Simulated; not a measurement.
# BaO: electron bands

BaO (space group P6₃/mmc, No. 194); a = 3.703 Å and c = 6.472 Å. The plot shows bands taken from an LDA calculation by the program (a plane-wave cutoff of 420 eV and 9 × 9 × 4 k-points). Dots are the computed points. Zero is the top of the valence band.

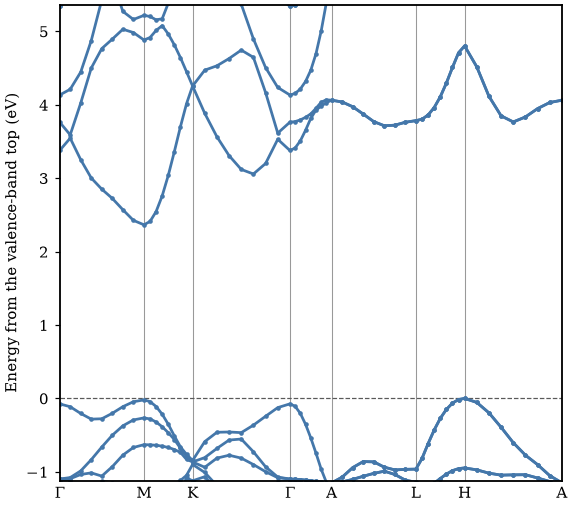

Along this path the valence-band top lies at H and the conduction-band bottom at M. The gap between them is 2.37 eV and indirect; the smallest vertical gap is 2.39 eV, at M. LDA as a rule gives too small a gap, so the measured one is probably larger. Spin–orbit coupling isn't included. BaO normally takes another structure (Fm3̄m).

Run times and hardware (LDA, BaO, 4 atoms, k-mesh 9×9×4, cutoff 420 eV), all on 2 threads of Arm Neoverse V2, shared host:

| run | dense mesh | wall time |
| --- | --- | --- |
| cell relaxation | – | 6.3 s |
| SCF, dense-mesh levels and bands, from a saved state | 18×18×10 | 12 s |
